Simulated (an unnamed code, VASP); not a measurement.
**AlAs in two plane-wave programs**

One calculation is typed for both programs; each brings its own data sets and cutoff. How far apart do they land?

Program: the unnamed code. Level of theory: plane waves, with VASP 6.6.1 beside it; single point at PBEsol. Results are calculated unless marked as measured.

**1. Set-up**

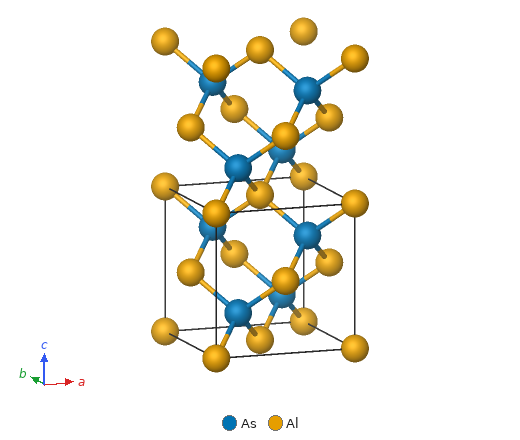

The starting structure, seen slightly off an axis (arsenic blue, aluminium orange). 1×1×2 cells are drawn. This picture shows the conventional cell, with its axes. Bonds to atoms that aren't drawn are left out. Some periodic images of atoms are drawn too.

**2. The unnamed code: single point, PBEsol**

The unnamed code runs on its default PAW (the set named soft_2) files.

A single point gives forces, pressure and levels at one fixed geometry, so differences don't come from the geometry; what else differs is listed under the comparison.

Contents of input.yaml:

```yaml
crystal:
  lattice:
    - [0.0, 2.8304, 2.8304]
    - [2.8304, 0.0, 2.8304]
    - [2.8304, 2.8304, 0.0]
  atoms:
    - { symbol: As, position: [0.75, 0.75, 0.75] }
    - { symbol: Al, position: [0.0, 0.0, 0.0] }
hamiltonian:
  xc: pbesol
  pseudopotentials: { kind: paw }
kpoints:
  mp_grid: { grid: [6, 6, 6] }
scf:
  occupations: { method: gaussian, width: 0.05 }
  n_extra_bands: 4
output:
  forces: true
  stress: true
  eigenvalues: true
```

On the command line:

```console
dft run input.yaml --threads 2 --pin off --max-ram 4608MiB --backend cpu --events-out ev --progress --plain --runs-dir out
```

Numbers of over 12 decimals in the logs are rounded to 6 here.

The log of the run:

```text
scf.n_extra_bands = 4 over 9 filled bands (N_el = 18.0): the run solves 13 bands
Engine: dft, aarch64-unknown-linux-gnu
Pseudopotentials: kind: paw
Pseudopotential: As, paw, valence charge 15, recommended cutoff 420 eV (normal), As.paw
Pseudopotential: Al, paw, valence charge 3, recommended cutoff 420 eV (normal), Al.paw
Functional definition: PBEsol
  exchange = pbesol_x
  correlation = pbesol_c
Crystal: 2 atoms, lattice volume = 45.350 Å³
Basis set: ecut = 420 eV, 893 PW (Γ), exchange–correlation on 54×54×54 points (8 copies of the dense FFT grid, shifted against one another)
Bands: 13, of which v1, the nominal top of the filled ones, is band 9 counted from 1 (8 counted from 0)
Symmetry: 24 space group operations
Space group: F-43m (ITA 216), of the structure as read, at distance tolerance 3.6e-5 Å
k-points: 16 of 216 (time reversal used)
Non-local potential: As, projectors of the file, l = 0: 2, l = 1: 2, l = 2: 3, l = 3: 1
Non-local potential: Al, projectors of the file, l = 0: 2, l = 1: 2, l = 2: 1
PAW form: soft (Blöchl's): semilocal exchange-correlation on the pseudo side does not see the compensation charge
PAW frozen core: As, regenerated for the run's functional, and the local potential with it (the file was generated under x = pbe(κ = 0.804, μ = 0.219515), c = pbe(β = 0.066725))
PAW frozen core: Al, regenerated for the run's functional, and the local potential with it (the file was generated under x = pbe(κ = 0.804, μ = 0.219515), c = pbe(β = 0.066725))
PAW one-centre angular grid: As, 590 points (default); XC on 64 Gauss nodes
PAW one-centre angular grid: Al, 110 points (default); XC on 64 Gauss nodes
Initial density: superposition of atomic densities (neutral atoms: chi_scale 0, normalization atom), corrected by the library's trained network
Initial wavefunctions: pseudopotential atomic-orbital guess
Functional: x = pbesol(κ = 0.804, μ = 0.123457), c = pbesol(β = 0.046)
SCF iter   1: F=—  HF=-5338.431958 eV  |F-HF|=—  |Δ(HF+E_count)|=         —  Δρ=2.48e-3  dr2=4.85e-3  ethr=1.77e-3  ⟨swp⟩=5.3  Hψ=1247  notcnv=0
preconditioner: auto → none  [insulator: Δε(μ)=1.292 eV  Ē_g=9.855 eV  σ=0.050 eV  W_gap=1.00  n_scr=14 (ndim 8)  ℏωp=15.6 eV  f_vac=0.006  D(μ)=0.00/eV (n_scr^D=0)  ε∞_Penn≈3.5]
SCF iter   2: F=—  HF=-5338.430441 eV  |F-HF|=—  |Δ(HF+E_count)|=   1.52e-3  Δρ=1.02e-3  dr2=4.79e-4  ethr=2.69e-5  ⟨swp⟩=2.5  Hψ=476  notcnv=0
SCF iter   3: F=—  HF=-5338.430446 eV  |F-HF|=—  |Δ(HF+E_count)|=   5.65e-6  Δρ=3.11e-4  dr2=4.09e-5  ethr=2.66e-6  ⟨swp⟩=1.9  Hψ=264  notcnv=0
SCF iter   4: F=—  HF=-5338.430425 eV  |F-HF|=—  |Δ(HF+E_count)|=   2.09e-5  Δρ=7.16e-5  dr2=1.27e-6  ethr=2.27e-7  ⟨swp⟩=2.5  Hψ=287  notcnv=0
SCF iter   5: F=—  HF=-5338.430426 eV  |F-HF|=—  |Δ(HF+E_count)|=   6.82e-7  Δρ=8.32e-6  dr2=2.07e-8  ethr=7.05e-9  ⟨swp⟩=2.0  Hψ=341  notcnv=0
SCF iter   6: F=-5338.430426 eV  HF=-5338.430426 eV  |F-HF|=7.26e-9  |Δ(HF+E_count)|=   5.81e-8  Δρ=3.18e-6  dr2=3.07e-9  ethr=1.15e-10  ⟨swp⟩=4.0  Hψ=614  notcnv=0
SCF 1 converged in 6 iterations: F = -5338.430426 eV  dr2 = 3.07e-9
  greatest PAW one-centre occupation: 0.999 electrons in one spin orbital (limit 2), on the As atom at site 0 (counted from 0), in its partial waves of l = 2
SCF converged after 6 iterations
Free energy (F): -5338.430426 eV
Harris-Foulkes:  -5338.430426 eV  (|F-HF|=7.26e-9)
Internal energy: -5338.430426 eV  (E = F + TS)
E sigma→0 (E₀):  -5338.430426 eV
Fermi energy:    6.941681 eV
--- Per-component energies (eV) ---
  E_band       = -268.342180
  E_kinetic    = 126.800938
  E_local      = -2116.176654  (includes V_loc(G=0)·N_el)
  E_nonlocal   = -657.629064
  E_hartree    = 1130.237616
  E_xc         = -118.037409
  E_vxc        = -108.409359  (∫ρ·V_xc dr)
  E_paw        = -2248.275366  (= ΣΔE_a)
  E_vpaw       = 226.594226  (= ΣTr[D̂ρ^β])
  E_aug_tail   = 0.000005  (compensation charges beyond the density's cutoff)
  E_ewald      = -1456.336059
  E_core_change = 0.985568  (= ΣΔE_core)
  E_smearing   = -0.000000  (= −TS)
  E_closure    = 0.000000  (closes the sum)
  Σ components = -5338.430426   (vs F -5338.430426, Δ=0.00e0)
--- Forces (eV/Å), atoms counted from 1 ---
  atom   1  As     0.00000000    -0.00000000     0.00000000
  atom   2  Al    -0.00000000     0.00000000     0.00000000
  max |Σ_I F_I| component: 1.90e-16 eV/Å
--- Stress (GPa, compression-positive) ---
        0.555695       0.000000      -0.000000
        0.000000       0.555695       0.000000
       -0.000000       0.000000       0.555695
  P = ⅓ Tr σ = 0.5557 GPa (5.557 kbar)
--- Band table (eV; the first three rows and the last of 16) ---
  k-point 0: bands = [... 5 lower, -5.6094, 6.2785, 6.2785, 6.2785, 8.2391, 10.5484, 10.5484, 10.5484]
  k-point 1: bands = [... 5 lower, -5.3408, 4.1630, 6.0156, 6.0156, 9.0396, 10.9833, 10.9833, 11.4174]
  k-point 2: bands = [... 5 lower, -4.6610, 1.7653, 5.6162, 5.6162, 8.5840, 11.1061, 11.1061, 13.6596]
  k-point 15: bands = [... 5 lower, -3.6151, 1.0884, 3.3187, 3.5660, 9.3593, 10.3406, 13.3401, 14.0628]
```

Elapsed: 0.77 s, on 2 threads of Arm Neoverse V2, shared host; peak memory 0.28 GiB; 1.2 s of CPU time.

The column dr2 measures how far the density is from self-consistency, as an energy; F and HF (Harris–Foulkes) agree once it is small.

The run ends at a pressure of 0.56 GPa.

**3. VASP: single point, PBEsol**

The same cell, functional, mesh and smearing now go to VASP, with its own data sets and cutoff.

Lines of VASP's logs that name or quote its potential files are left out.

Contents of INCAR:

```
SYSTEM = AlAs
PREC = Accurate
ENCUT = 400
EDIFF = 1E-05
NELM = 100
ISMEAR = 0
SIGMA = 0.05
LREAL = .FALSE.
ALGO = Normal
GGA = PS
NBANDS = 10
LORBIT = 11
LWAVE = .FALSE.
LCHARG = .FALSE.
KPAR = 4
```

Contents of POSCAR:

```
AlAs
1.0
    0.0000000000      2.8304000000      2.8304000000
    2.8304000000      0.0000000000      2.8304000000
    2.8304000000      2.8304000000      0.0000000000
As Al
1 1
Direct
    0.7500000000      0.7500000000      0.7500000000
    0.0000000000      0.0000000000      0.0000000000
```

Contents of KPOINTS:

```
Automatic mesh
0
Gamma
6 6 6
0 0 0
```

The projector-augmented-wave data sets are As and Al (PBE family, release 64).

On the command line:

```console
mpirun -np 4 vasp_std
```

The log of the run:

```text
[banner, memory and clock lines left out]
running    4 mpi-ranks, on    1 nodes
 distrk:  each k-point on    1 cores,    4 groups
 distr:  one band on    1 cores,    1 groups

 POSCAR found type information on POSCAR AsAl
 POSCAR found :  2 types and       2 ions
|                                                                             |
|               ----> ADVICE to this user running VASP <----                  |
|                                                                             |
|     You enforced a specific xc type in the INCAR file but a different       |
|     [... a line on the potential file left out ...]
|     I HOPE YOU KNOW WHAT YOU ARE DOING!                                     |
|                                                                             |

 LDA part: xc-table for (Slater+PW92), standard interpolation
 POSCAR, INCAR and KPOINTS ok, starting setup
 FFT: planning ... GRIDC
 FFT: planning ... GRID_SOFT
 FFT: planning ... GRID
 WAVECAR not read
 entering main loop
       N       E                     dE             d eps       ncg     rms          rms(c)
DAV:   1     0.115721409775E+02    0.11572E+02   -0.27692E+03   328   0.495E+02
DAV:   2    -0.955487970635E+01   -0.21127E+02   -0.19790E+02   428   0.819E+01
DAV:   3    -0.103196476995E+02   -0.76477E+00   -0.76413E+00   426   0.165E+01
DAV:   4    -0.103232809717E+02   -0.36333E-02   -0.36331E-02   388   0.136E+00
DAV:   5    -0.103233338326E+02   -0.52861E-04   -0.52861E-04   398   0.157E-01    0.328E+00
DAV:   6    -0.101003124012E+02    0.22302E+00   -0.36657E-01   340   0.234E+00    0.187E+00
DAV:   7    -0.100523978403E+02    0.47915E-01   -0.18042E-01   366   0.175E+00    0.655E-01
DAV:   8    -0.100506693686E+02    0.17285E-02   -0.11245E-02   344   0.529E-01    0.927E-02
DAV:   9    -0.100506923973E+02   -0.23029E-04   -0.48403E-04   354   0.127E-01    0.457E-02
DAV:  10    -0.100507411967E+02   -0.48799E-04   -0.61229E-05   384   0.459E-02    0.647E-03
DAV:  11    -0.100507427625E+02   -0.15658E-05   -0.46016E-06   214   0.112E-02
   1 F= -.10050743E+02 E0= -.10050743E+02  d E =-.172493E-13
```

OUTCAR, selected parts (step 3):

```text
ion  position               nearest neighbor table
   1  0.750  0.750  0.750-   2 2.45   2 2.45   2 2.45   2 2.45
   2  0.000  0.000  0.000-   1 2.45   1 2.45   1 2.45   1 2.45

  LATTYP: Found a face centered cubic cell.
 ALAT       =     5.6608000000

 Subroutine GETGRP returns: Found 24 space group operations
 (whereof 24 operations were pure point group operations)

The static configuration has the point symmetry T_d .

 Found     16 irreducible k-points:

   k-points           NKPTS =     16   k-points in BZ     NKDIM =     16   number of bands    NBANDS=     10

   dimension x,y,z NGX =    28 NGY =   28 NGZ =   28
   dimension x,y,z NGXF=    56 NGYF=   56 NGZF=   56

   ENCUT  =  400.0 eV  29.40 Ry    5.42 a.u.   6.53  6.53  6.53*2*pi/ulx,y,z

   NELECT =       8.0000    total number of electrons

 k-points in reciprocal lattice and weights: Automatic mesh
   0.00000000  0.00000000  0.00000000       0.005
   0.16666667  0.00000000  0.00000000       0.037
   0.33333333  0.00000000  0.00000000       0.037
   0.50000000  0.00000000  0.00000000       0.019
   0.16666667  0.16666667  0.00000000       0.028
   0.33333333  0.16666667  0.00000000       0.111
   0.50000000  0.16666667  0.00000000       0.111
  -0.33333333  0.16666667  0.00000000       0.111
  -0.16666667  0.16666667  0.00000000       0.056
[...]
-0.33333333  0.33333333  0.16666667       0.111
  -0.33333333  0.50000000  0.16666667       0.056

 average (electrostatic) potential at core
       1 -49.4061       2 -75.9455

 E-fermi :   4.0518

 k-point     1 :       0.0000    0.0000    0.0000
  band No.  band energies     occupation
      1      -8.0804      2.00000
      2       3.8076      2.00000
      3       3.8076      2.00000
      4       3.8076      2.00000
      5       5.7853      0.00000
      6       8.0657      0.00000
      7       8.0657      0.00000
      8       8.0657      0.00000
      9      12.5149      0.00000
    ...

 k-point     2 :       0.1667    0.0000    0.0000
  band No.  band energies     occupation
      1      -7.8110      2.00000
      2       1.6901      2.00000
      3       3.5435      2.00000
      4       3.5435      2.00000
      5       6.5735      0.00000
      6       8.5019      0.00000
      7       8.5019      0.00000
      8       8.9466      0.00000
      9      11.9822      0.00000
    ...

 k-point     3 :       0.3333    0.0000    0.0000
  band No.  band energies     occupation
      1      -7.1285      2.00000
      2      -0.7143      2.00000
      3       3.1425      2.00000
      4       3.1425      2.00000
      5       6.1130      0.00000
      6       8.6241      0.00000
      7       8.6242      0.00000
      8      11.1890      0.00000
      9      12.7987      0.00000
    ...

  Total        0.2372697      0.2372697      0.2372697      0.0000000      0.0000000     -0.0000000
  in kB        8.3826117      8.3826117      8.3826117      0.0000000      0.0000000     -0.0000000
  external PRESSURE =       8.3826117 kB  Pullay stress =       0.0000000 kB

  energy-cutoff  :      400.00
  volume of cell :       45.35
      direct lattice vectors                 reciprocal lattice vectors
     0.000000000  2.830400000  2.830400000    -0.176653477  0.176653477  0.176653477
     2.830400000  0.000000000  2.830400000     0.176653477 -0.176653477  0.176653477
     2.830400000  2.830400000  0.000000000     0.176653477  0.176653477 -0.176653477

 POSITION                                       TOTAL-FORCE (eV/Angst)
 -----------------------------------------------------------------------------------
      4.24560      4.24560      4.24560        -0.000000     -0.000000     -0.000000
      0.00000      0.00000      0.00000         0.000000      0.000000      0.000000
 -----------------------------------------------------------------------------------
    total drift:                               -0.000000     -0.000000     -0.000000

  FREE ENERGIE OF THE ION-ELECTRON SYSTEM (eV)
  ---------------------------------------------------
  free  energy   TOTEN  =       -10.0507427625 eV

  energy  without entropy=      -10.0507427625  energy(sigma->0) =      -10.05074276

 total charge
# of ion       s       p       d       tot
------------------------------------------
    1        1.196   1.686   0.024   2.906
    2        0.402   0.369   0.000   0.771
--------------------------------------------------
tot          1.597   2.056   0.024   3.677

[... 3 further parts left out ...]
```

The run ends at a pressure of 0.84 GPa.

**4. Comparison**

Known differences besides the PAW data sets themselves: the data sets hold 18 valence electrons in the unnamed code (default PAW (the set named soft_2) files) and 8 in VASP; the cutoff is 420 eV in the unnamed code and 400 eV in VASP; the unnamed code makes its cores anew for this functional, VASP keeps those of its PBE data sets; VASP leaves aspherical gradient terms in its spheres out (LASPH is not set), the unnamed code keeps them. Total energies have different zeros and are not compared.

Both answers:

```tsv
quantity	unnamed code	VASP	difference
pressure (GPa)	0.56	0.84	-0.28
gap on the k mesh (eV)	1.326	1.315	+0.012
```

**5. Summary of results**

| Quantity | Value |
| --- | --- |
| difference in gap on the k mesh (single point, PBEsol) | 0.012 eV |

**Reading.** The difference in gap on the k mesh is 0.012 eV (single point, PBEsol), within the 0.08 eV picked in this series as the mark of a large difference. How closely two codes agree says nothing of how well the functional describes the real material.

[Lines on the potential files, build, host, timing and source positions are cut from VASP's logs without a mark.]

[Logs are printed without paths, hosts, clocks, repeated set-up lines and the standing remarks that a program may print on its own settings, such as how far it seeks lower states.]

[Hosts, paths, dates, database ids (printed as entryN), source tags and the programs' standing remarks are cut or masked in the printed files.]
